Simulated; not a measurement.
# The substitutional impurity Cl_O in Al2O3 (R-3c) at charge +1

One charge state (+1) of a substitutional impurity in Al2O3 (R-3c), run in a cell of 80 host atoms with 1 O taken out and 1 Cl put in.

Method: plane-wave PAW DFT, PBEsol; relaxation and single points of a defect supercell at fixed charge in a uniform background.

**1. The starting structure**

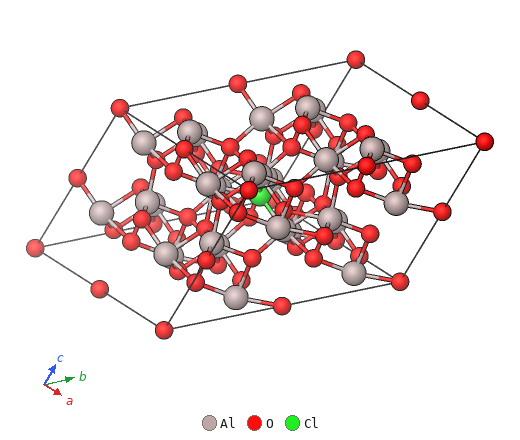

The starting structure, seen slightly off an axis (aluminium light grey, oxygen red, chlorine green). Bonds to atoms that aren't drawn are left out. Some periodic images of atoms are drawn too.

The cell holds 80 atoms: 32 Al, 47 O and 1 Cl. Its edges and angles: a = 10.278 Å, b = 10.278 Å, c = 10.278 Å, α = 55.3°, β = 55.3°, γ = 55.3°. It derives from Al2O3 (space group R-3c). Nearest the centre at fractional (0.625, 0.278, 0.472): Cl49 at 0.00 Å, Al2 at 1.86 Å, Al41 at 1.86 Å, Al53 at 1.97 Å, Al54 at 1.97 Å, O16 at 2.53 Å, O80 at 2.53 Å, O58 at 2.62 Å. The cell carries charge +1.

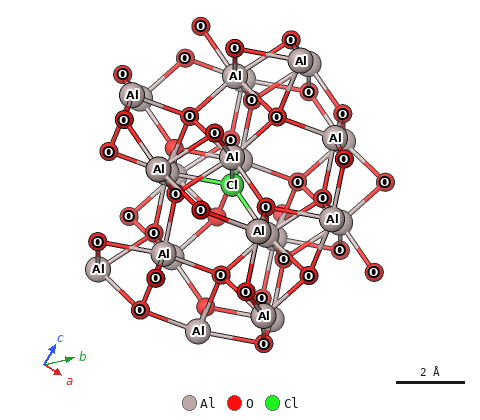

The atoms within 5 Å of the centre.

The host's dielectric constants go in as inputs: (3.29, 3.29, 3.26) for the electrons alone, (9.66, 9.66, 11.75) with the ions, from a response run on this crystal (DFPT, PBEsol) at that run's own cell.

The cell's shortest repeat is 9.5 Å.

**2. Geometry, PBEsol**

Each atom starts 0.05 Å or so off its site in a random direction: a symmetric start keeps its symmetry, and would miss off-centre moves and Jahn–Teller distortions. Forces are taken at one point at (¼, ¼, ¼). The cell holds 1 electron fewer than the neutral one, with a uniform background that keeps it neutral on the whole.

The input, qp1.relax/input.yaml:

```yaml
crystal:
  lattice:
    - [4.77330533, 2.75586912, 8.67524507]
    - [-4.77330533, 2.75586912, 8.67524507]
    - [0.0, -5.51173823, 8.67524507]
  atoms:
    - { symbol: Al, position: [0.3239766, 0.3239766, 0.3239766] }
    - { symbol: Al, position: [0.4260234, 0.4260234, 0.4260234] }
    - { symbol: Al, position: [0.0739766, 0.0739766, 0.0739766] }
    - { symbol: Al, position: [0.1760234, 0.1760234, 0.1760234] }
    - { symbol: O, position: [0.22208415, 0.02791585, 0.375] }
    - { symbol: O, position: [0.47208415, 0.125, 0.27791585] }
    - { symbol: O, position: [0.02791585, 0.375, 0.22208415] }
    - { symbol: O, position: [0.375, 0.22208415, 0.02791585] }
    - { symbol: O, position: [0.125, 0.27791585, 0.47208415] }
    - { symbol: O, position: [0.27791585, 0.47208415, 0.125] }
    - { symbol: Al, position: [0.3239766, 0.3239766, 0.8239766] }
    - { symbol: Al, position: [0.4260234, 0.4260234, 0.9260234] }
    - { symbol: Al, position: [0.0739766, 0.0739766, 0.5739766] }
    - { symbol: Al, position: [0.1760234, 0.1760234, 0.6760234] }
    - { symbol: O, position: [0.22208415, 0.02791585, 0.875] }
    - { symbol: O, position: [0.47208415, 0.125, 0.77791585] }
    - { symbol: O, position: [0.02791585, 0.375, 0.72208415] }
    - { symbol: O, position: [0.375, 0.22208415, 0.52791585] }
    - { symbol: O, position: [0.125, 0.27791585, 0.97208415] }
    - { symbol: O, position: [0.27791585, 0.47208415, 0.625] }
    - { symbol: Al, position: [0.3239766, 0.8239766, 0.3239766] }
    - { symbol: Al, position: [0.4260234, 0.9260234, 0.4260234] }
    - { symbol: Al, position: [0.0739766, 0.5739766, 0.0739766] }
    - { symbol: Al, position: [0.1760234, 0.6760234, 0.1760234] }
    - { symbol: O, position: [0.22208415, 0.52791585, 0.375] }
    - { symbol: O, position: [0.47208415, 0.625, 0.27791585] }
    - { symbol: O, position: [0.02791585, 0.875, 0.22208415] }
    - { symbol: O, position: [0.375, 0.72208415, 0.02791585] }
    - { symbol: O, position: [0.125, 0.77791585, 0.47208415] }
    - { symbol: O, position: [0.27791585, 0.97208415, 0.125] }
    - { symbol: Al, position: [0.3239766, 0.8239766, 0.8239766] }
    - { symbol: Al, position: [0.4260234, 0.9260234, 0.9260234] }
    - { symbol: Al, position: [0.0739766, 0.5739766, 0.5739766] }
    - { symbol: Al, position: [0.1760234, 0.6760234, 0.6760234] }
    - { symbol: O, position: [0.22208415, 0.52791585, 0.875] }
    - { symbol: O, position: [0.47208415, 0.625, 0.77791585] }
    - { symbol: O, position: [0.02791585, 0.875, 0.72208415] }
    - { symbol: O, position: [0.375, 0.72208415, 0.52791585] }
    - { symbol: O, position: [0.125, 0.77791585, 0.97208415] }
    - { symbol: O, position: [0.27791585, 0.97208415, 0.625] }
    - { symbol: Al, position: [0.8239766, 0.3239766, 0.3239766] }
    - { symbol: Al, position: [0.9260234, 0.4260234, 0.4260234] }
    - { symbol: Al, position: [0.5739766, 0.0739766, 0.0739766] }
    - { symbol: Al, position: [0.6760234, 0.1760234, 0.1760234] }
    - { symbol: O, position: [0.72208415, 0.02791585, 0.375] }
    - { symbol: O, position: [0.97208415, 0.125, 0.27791585] }
    - { symbol: O, position: [0.52791585, 0.375, 0.22208415] }
    - { symbol: O, position: [0.875, 0.22208415, 0.02791585] }
    - { symbol: Cl, position: [0.625, 0.27791585, 0.47208415] }
    - { symbol: O, position: [0.77791585, 0.47208415, 0.125] }
    - { symbol: Al, position: [0.8239766, 0.3239766, 0.8239766] }
    - { symbol: Al, position: [0.9260234, 0.4260234, 0.9260234] }
    - { symbol: Al, position: [0.5739766, 0.0739766, 0.5739766] }
    - { symbol: Al, position: [0.6760234, 0.1760234, 0.6760234] }
    - { symbol: O, position: [0.72208415, 0.02791585, 0.875] }
    - { symbol: O, position: [0.97208415, 0.125, 0.77791585] }
    - { symbol: O, position: [0.52791585, 0.375, 0.72208415] }
    - { symbol: O, position: [0.875, 0.22208415, 0.52791585] }
    - { symbol: O, position: [0.625, 0.27791585, 0.97208415] }
    - { symbol: O, position: [0.77791585, 0.47208415, 0.625] }
    - { symbol: Al, position: [0.8239766, 0.8239766, 0.3239766] }
    - { symbol: Al, position: [0.9260234, 0.9260234, 0.4260234] }
    - { symbol: Al, position: [0.5739766, 0.5739766, 0.0739766] }
    - { symbol: Al, position: [0.6760234, 0.6760234, 0.1760234] }
    - { symbol: O, position: [0.72208415, 0.52791585, 0.375] }
    - { symbol: O, position: [0.97208415, 0.625, 0.27791585] }
    - { symbol: O, position: [0.52791585, 0.875, 0.22208415] }
    - { symbol: O, position: [0.875, 0.72208415, 0.02791585] }
    - { symbol: O, position: [0.625, 0.77791585, 0.47208415] }
    - { symbol: O, position: [0.77791585, 0.97208415, 0.125] }
    - { symbol: Al, position: [0.8239766, 0.8239766, 0.8239766] }
    - { symbol: Al, position: [0.9260234, 0.9260234, 0.9260234] }
    - { symbol: Al, position: [0.5739766, 0.5739766, 0.5739766] }
    - { symbol: Al, position: [0.6760234, 0.6760234, 0.6760234] }
    - { symbol: O, position: [0.72208415, 0.52791585, 0.875] }
    - { symbol: O, position: [0.97208415, 0.625, 0.77791585] }
    - { symbol: O, position: [0.52791585, 0.875, 0.72208415] }
    - { symbol: O, position: [0.875, 0.72208415, 0.52791585] }
    - { symbol: O, position: [0.625, 0.77791585, 0.97208415] }
    - { symbol: O, position: [0.77791585, 0.97208415, 0.625] }
  host:
    repeats: [2, 2, 2]
    atoms:
      - { symbol: Al, position: [0.6479532, 0.6479532, 0.6479532] }
      - { symbol: Al, position: [0.8520468, 0.8520468, 0.8520468] }
      # ... 8 more atoms of the perfect host
total_charge: 1
basis:
  ecutwfc: 420
  xc_grid: 2
hamiltonian:
  xc: pbesol
  pseudopotentials: { kind: paw, paw: { folder: soft_1 }, xc_functional: pbe }
kpoints:
  mp_grid: { grid: [1, 1, 1], shift: [0.25, 0.25, 0.25] }
scf:
  occupations: { method: fixed }
  max_iter: 80
output:
  forces: true
  charged_corrections:
    epsilon: [3.29, 3.29, 3.26]
    static_epsilon: [9.66, 9.66, 11.75]
    defect_position: [0.625, 0.277916, 0.472084]
relax:
  f_tol: 0.02
  max_steps: 80
  random_displacement: { amplitude: 0.05, seed: 1316 }
checkpoint:
  write: "../qp1.relax.run"
  compress: false
  write_wavefunctions: true
  write_every: 100000
```

Run with:

```bash
> dft run input.yaml --threads 4 --pin off --max-ram 7536MiB --backend cpu --events-out ev --progress --plain --runs-dir out
```

Numbers of over 12 decimals in the logs are rounded to 6 here.

The program printed:

```text
[... repeated set-up lines and file paths are left out, and long positions are rounded to six places ...]
Engine: dft, aarch64-unknown-linux-gnu
Pseudopotentials: kind: paw
Pseudopotential: Al, paw, valence charge 3, recommended cutoff 420 eV (normal), soft_1/Al.paw
Pseudopotential: O, paw, valence charge 6, recommended cutoff 420 eV (normal), soft_1/O.paw
Pseudopotential: Cl, paw, valence charge 7, recommended cutoff 420 eV (normal), soft_1/Cl.paw
Functional definition: PBEsol
  exchange = pbesol_x
  correlation = pbesol_c
Crystal: 80 atoms, lattice volume = 684.717 Å³
Basis set: ecut = 420 eV, 13355 PW (Γ), exchange–correlation on 144×144×144 points (8 copies of the dense FFT grid, shifted against one another)
Bands: 272, of which v1, the nominal top of the filled ones, is band 192 counted from 1 (191 counted from 0)
Symmetry: 1 space group operations
k-points: 1
Non-local potential: Al, projectors of the file, l = 0: 2, l = 1: 2, l = 2: 1
Non-local potential: O, projectors of the file, l = 0: 2, l = 1: 2, l = 2: 1
Non-local potential: Cl, projectors of the file, l = 0: 2, l = 1: 2, l = 2: 1
PAW form: soft (Blöchl's): semilocal exchange-correlation on the pseudo side does not see the compensation charge
PAW frozen core: Al, regenerated for the run's functional, and the local potential with it (the file was generated under x = pbe(κ = 0.804, μ = 0.219515), c = pbe(β = 0.066725))
PAW frozen core: O, regenerated for the run's functional, and the local potential with it (the file was generated under x = pbe(κ = 0.804, μ = 0.219515), c = pbe(β = 0.066725))
PAW frozen core: Cl, regenerated for the run's functional, and the local potential with it (the file was generated under x = pbe(κ = 0.804, μ = 0.219515), c = pbe(β = 0.066725))
PAW one-centre angular grid: Al, 110 points (default); XC on 64 Gauss nodes
PAW one-centre angular grid: O, 110 points (default); XC on 64 Gauss nodes
PAW one-centre angular grid: Cl, 110 points (default); XC on 64 Gauss nodes
Initial density: superposition of atomic densities (chi_scale 0.1, normalization cell, long waves kept (reshape's long-wave potential 0.07 eV rms))
Initial wavefunctions: pseudopotential atomic-orbital guess
Functional: x = pbesol(κ = 0.804, μ = 0.123457), c = pbesol(β = 0.046)
SCF iter   1: F=—  HF=-44361.362347 eV  |F-HF|=—  |Δ(HF+E_count)|=         —  Δρ=1.24e-1  dr2=1.01e2  ethr=3.10e-3  ⟨swp⟩=6.0  Hψ=842  notcnv=0  defer=76
preconditioner: auto → Resta (q_TF=auto, 2.478 Å⁻¹)  ε∞=3.3  [insulator: Δε(μ)=7.331 eV  Ē_g=18.299 eV  n_scr=174 (ndim 8)  ℏωp=27.8 eV  f_vac=0.000  ε∞_Penn≈3.3]
SCF iter   2: F=—  HF=-44333.746567 eV  |F-HF|=—  |Δ(HF+E_count)|=    2.76e1  Δρ=4.26e-2  dr2=6.41e0  ethr=3.10e-3  ⟨swp⟩=3.0  Hψ=485  notcnv=0  defer=77
SCF iter   3: F=—  HF=-44332.308045 eV  |F-HF|=—  |Δ(HF+E_count)|=    1.44e0  Δρ=2.14e-2  dr2=1.72e0  ethr=1.67e-3  ⟨swp⟩=2.0  Hψ=282  notcnv=0  defer=78
SCF iter   4: F=—  HF=-44331.989272 eV  |F-HF|=—  |Δ(HF+E_count)|=   3.19e-1  Δρ=2.13e-3  dr2=2.30e-2  ethr=4.47e-4  ⟨swp⟩=3.0  Hψ=283  notcnv=0  defer=78
SCF iter   5: F=—  HF=-44331.992571 eV  |F-HF|=—  |Δ(HF+E_count)|=   3.30e-3  Δρ=1.04e-3  dr2=4.96e-3  ethr=5.98e-6  ⟨swp⟩=3.0  Hψ=392  notcnv=0  defer=78
SCF iter   6: F=—  HF=-44331.993295 eV  |F-HF|=—  |Δ(HF+E_count)|=   7.24e-4  Δρ=2.64e-4  dr2=4.21e-4  ethr=1.29e-6  ⟨swp⟩=2.0  Hψ=387  notcnv=0  defer=78
SCF iter   7: F=—  HF=-44331.993375 eV  |F-HF|=—  |Δ(HF+E_count)|=   8.03e-5  Δρ=9.33e-5  dr2=4.78e-5  ethr=1.10e-7  ⟨swp⟩=2.0  Hψ=385  notcnv=0  defer=78
SCF iter   8: F=-44331.993373 eV  HF=-44331.993376 eV  |F-HF|=3.59e-6  |Δ(HF+E_count)|=   1.28e-6  Δρ=3.78e-5  dr2=8.56e-6  ethr=2.60e-9  ⟨swp⟩=4.0  Hψ=799  notcnv=0
SCF 1 converged in 8 iterations: F = -44331.993373 eV  dr2 = 8.56e-6
  greatest PAW one-centre occupation: 0.923 electrons in one spin orbital (limit 2), on the Cl atom at site 48 (counted from 0), in its partial waves of l = 0
relax step   1: F+E_penalty+E_count = -44331.99337275 eV  Δ(F+E_penalty+E_count) = +0.000e0 eV  max|allowed force component| = 1.159e1 eV/Å  Δτ_max = 0.0000 Å  (8 SCF iters, dr2 threshold 1.00e-5 eV, accepted)
[... the SCF cycles and remarks between the steps are left out from here to the last step ...]
relax step   2: F+E_penalty+E_count = -44336.53921048 eV  Δ(F+E_penalty+E_count) = -4.546e0 eV  max|allowed force component| = 3.990e0 eV/Å  Δτ_max = 0.1958 Å  (5 SCF iters, dr2 threshold 1.00e-4 eV, accepted)
relax step   3: F+E_penalty+E_count = -44338.15976223 eV  Δ(F+E_penalty+E_count) = -1.621e0 eV  max|allowed force component| = 4.328e-1 eV/Å  Δτ_max = 0.2000 Å  (6 SCF iters, dr2 threshold 1.00e-4 eV, accepted)
relax step   4: F+E_penalty+E_count = -44338.20701123 eV  Δ(F+E_penalty+E_count) = -4.725e-2 eV  max|allowed force component| = 8.965e-2 eV/Å  Δτ_max = 0.0366 Å  (5 SCF iters, dr2 threshold 1.17e-5 eV, accepted)
relax step   5: F+E_penalty+E_count = -44338.20933677 eV  Δ(F+E_penalty+E_count) = -2.326e-3 eV  max|allowed force component| = 2.064e-2 eV/Å  Δτ_max = 0.0039 Å  (5 SCF iters, dr2 threshold 5.02e-7 eV, accepted)
SCF iter   1: F=—  HF=-44338.208985 eV  |F-HF|=—  |Δ(HF+E_count)|=         —  Δρ=6.73e-5  dr2=3.79e-5  ethr=2.26e-7  ⟨swp⟩=4.0  Hψ=520  notcnv=0  defer=78
SCF iter   2: F=—  HF=-44338.209430 eV  |F-HF|=—  |Δ(HF+E_count)|=   4.45e-4  Δρ=3.60e-5  dr2=1.12e-5  ethr=9.87e-9  ⟨swp⟩=1.0  Hψ=280  notcnv=0  defer=76
SCF iter   3: F=—  HF=-44338.209427 eV  |F-HF|=—  |Δ(HF+E_count)|=   3.60e-6  Δρ=1.30e-5  dr2=9.27e-7  ethr=2.91e-9  ⟨swp⟩=2.0  Hψ=340  notcnv=0  defer=76
SCF iter   4: F=-44338.209426 eV  HF=-44338.209426 eV  |F-HF|=4.47e-8  |Δ(HF+E_count)|=   2.27e-7  Δρ=3.69e-6  dr2=8.52e-8  ethr=2.60e-11  ⟨swp⟩=3.0  Hψ=881  notcnv=0
SCF 6 converged in 4 iterations: F = -44338.209426 eV  dr2 = 8.52e-8
relax step   6: F+E_penalty+E_count = -44338.20942634 eV  Δ(F+E_penalty+E_count) = -8.958e-5 eV  max|allowed force component| = 1.559e-3 eV/Å  Δτ_max = 0.0012 Å  (4 SCF iters, accepted)
NSCF: frozen V_eff on 1 k-points
the band table was solved once a step of the walk had ended and its energy, with any forces and stress, was formed, with the checks that follow a solve (1413 applications of the Hamiltonian). They found nothing against the state; [...]
SCF converged after 4 iterations
Free energy (F): -44338.209426 eV
Harris-Foulkes:  -44338.209426 eV  (|F-HF|=4.47e-8)
Internal energy: -44338.209426 eV  (E = F + TS)
E sigma→0 (E₀):  -44338.209426 eV
Fermi energy:    7.697144 eV
--- Per-component energies (eV) ---
  E_band       = 510.496027
  E_kinetic    = 9080.067250
  E_local      = -15457.826371  (includes V_loc(G=0)·N_el)
  E_nonlocal   = 2807.478005
  E_hartree    = 5851.188378
  E_xc         = -4712.282845
  E_vxc        = -5435.269369  (∫ρ·V_xc dr)
  E_paw        = -22664.455498  (= ΣΔE_a)
  E_vpaw       = -2186.367580  (= ΣTr[D̂ρ^β])
  E_aug_tail   = 0.037340  (compensation charges beyond the density's cutoff)
  E_ewald      = -19244.765100
  E_core_change = 2.349414  (= ΣΔE_core)
  E_smearing   = -0.000000  (= −TS)
  E_closure    = -0.000000  (closes the sum)
  E_deformation_potential = 18.735224  (in the stress; not in F)
  Σ components = -44338.209426   (vs F -44338.209426, Δ=0.00e0)
--- Forces (eV/Å), atoms counted from 1 ---
  atom   1  Al     0.00024873    -0.00020177     0.00128020
  atom   2  Al    -0.00138536     0.00070483     0.00018725
  [... 13 atoms left out ...]
  atom  16  O      0.00038376    -0.00056679    -0.00001140
  [... 1 atom left out ...]
  atom  18  O      0.00067587     0.00029354     0.00065489
  [... 22 atoms left out ...]
  atom  41  Al     0.00010548     0.00084075     0.00049407
  [... 3 atoms left out ...]
  atom  45  O     -0.00029599    -0.00019044    -0.00005360
  [... 3 atoms left out ...]
  atom  49  Cl     0.00010740     0.00011445     0.00008015
  [... 3 atoms left out ...]
  atom  53  Al     0.00002568     0.00074051     0.00112182
  atom  54  Al    -0.00092475     0.00079688    -0.00155884
  [... 3 atoms left out ...]
  atom  58  O     -0.00044939    -0.00040859    -0.00089189
  [... 21 atoms left out ...]
  atom  80  O      0.00025996    -0.00076027     0.00005427
  max |Σ_I F_I| component: 1.53e-5 eV/Å
--- Charged-cell corrections in eV (Makov–Payne, q = +1.000 e, ε = [9.660, 9.660, 11.750]) ---
  F (periodic)     = -44338.209426  (uncorrected; the corrections below are reported, never added to it)
  E_corr1          = +0.228800  (monopole, q²α_M/2ε̄L, of the cell on which ε is isotropic)
  F Makov-Payne    = -44337.980627  (F + E_corr1; no measured alignment; for a localised charge, not one spread in a band: unchecked)
  no potential alignment in this run, which stands beside a crystal: run the host's input off dft write-host-input, and read the two finished runs by dft place-levels (neither reads a slab, a wire or a sheet, whose cell leaves a vacuum)
--- Band table (eV) ---
  k-point 0: bands = ["-11.4062", "-10.8883", "-10.5104", "-10.4305", [... 264 left out ...] "20.5762", "20.6721", "20.7094", "20.7205"]
--- Relaxed structure (6 steps of the walk, 6 accepted, 0 SCFs on fresh bases) ---
  F+E_penalty+E_count = -44338.20942634 eV   max|allowed force component| = 1.559e-3 eV/Å
  atoms:
    - { symbol: Al, position: [0.321300, 0.320708, 0.321499] }
    - { symbol: Al, position: [0.389543, 0.452282, 0.417149] }
    [... 13 atoms left out ...]
    - { symbol: O, position: [0.473129, 0.122691, 0.777211] }
    [... 1 atom left out ...]
    - { symbol: O, position: [0.370378, 0.223959, 0.527657] }
    [... 22 atoms left out ...]
    - { symbol: Al, position: [0.859764, 0.333159, 0.298008] }
    [... 3 atoms left out ...]
    - { symbol: O, position: [0.717707, 0.028704, 0.378623] }
    [... 3 atoms left out ...]
    - { symbol: Cl, position: [0.624654, 0.293775, 0.456531] }
    [... 3 atoms left out ...]
    - { symbol: Al, position: [0.564148, 0.059309, 0.584194] }
    - { symbol: Al, position: [0.685161, 0.166111, 0.690997] }
    [... 3 atoms left out ...]
    - { symbol: O, position: [0.878928, 0.222648, 0.526346] }
    [... 21 atoms left out ...]
    - { symbol: O, position: [0.776177, 0.973094, 0.627613] }
```

Run time: 48 s. Hardware: 4 threads of Arm Neoverse V1, shared host; peak memory 1.4 GiB; 3 min of CPU time.

Step by step:

```tsv
step	energy less that of the first step (eV)	largest force component (eV/Å)
1	0.0000	11.5917
2	-4.5458	3.9903
3	-6.1664	0.4328
4	-6.2136	0.0897
5	-6.2160	0.0206
6	-6.2161	0.0016
```

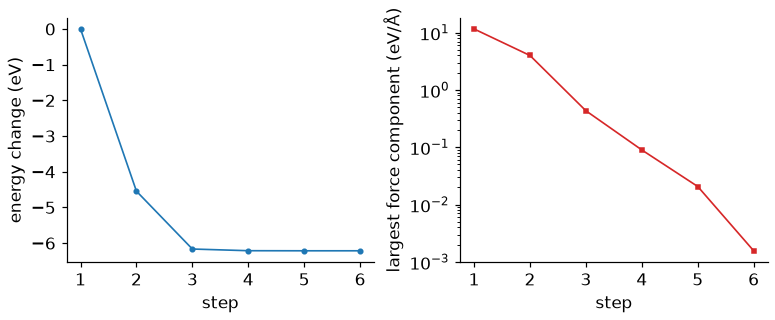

Energy and largest force along the relaxation.

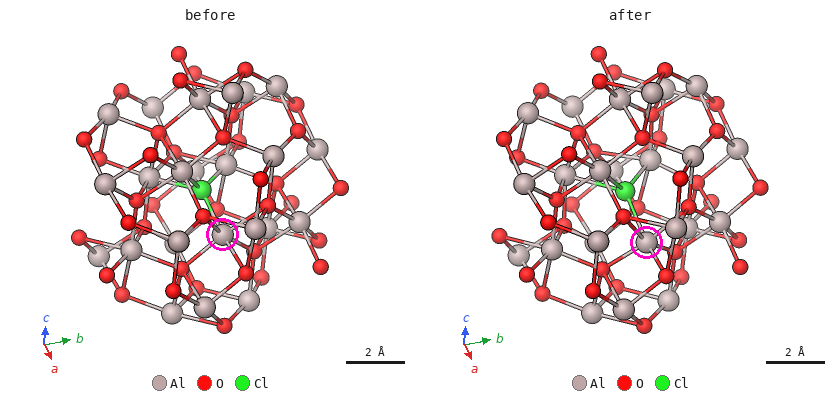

Before and after: the atoms that start within 5 Å of the centre. Al41, which moves most, is ringed if it is among them.

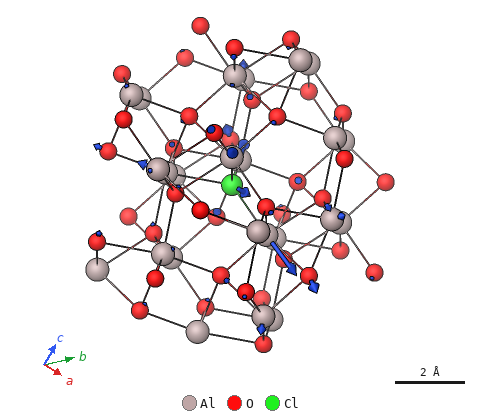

Displacements in the relaxation from the typed sites near the centre, exaggerated, the mean shift taken out; the longest in the cell stands for 0.34 Å.

The atoms that moved most (Å, from the sites as typed, ahead of the random displacement, the mean shift of all atoms taken out):

```tsv
atom	dx	dy	dz	length
Al41	0.129	0.269	0.165	0.341
Al2	-0.297	0.022	-0.165	0.341
Al54	0.093	-0.083	0.124	0.176
Al53	0.025	-0.122	-0.123	0.176
Cl49	-0.075	0.130	0.000	0.150
O7	0.096	0.072	0.075	0.141
O25	-0.110	-0.047	-0.075	0.141
Al4	0.088	0.043	0.011	0.099
```

The largest force component ends at 0.0016 eV/Å, within the tolerance of 0.02 eV/Å. The energy fell by 6.22 eV, counted from the randomly displaced start.

Neighbours of Cl49 at the end:

```tsv
atom	distance (Å)
Al2	2.131
Al41	2.131
Al53	2.257
Al54	2.257
O80	2.658
O16	2.658
O58	2.691
O18	2.691
O65	2.692
O47	2.692
```

(Continued in part 2 of 2.)

[Logs are printed without paths, hosts, clocks, repeated set-up lines and the standing remarks that a program may print on its own settings, such as how far it seeks lower states.]

[Hosts, paths, dates, database ids (printed as entryN), source tags and the programs' standing remarks are cut or masked in the printed files.]

[A defect's name tells the site on which it was built; relaxed atoms can leave that site.]

[For some hosts the program warned that the k-mesh of the response run may be too coarse for force constants and the static dielectric constant; such warnings are not shown here.]
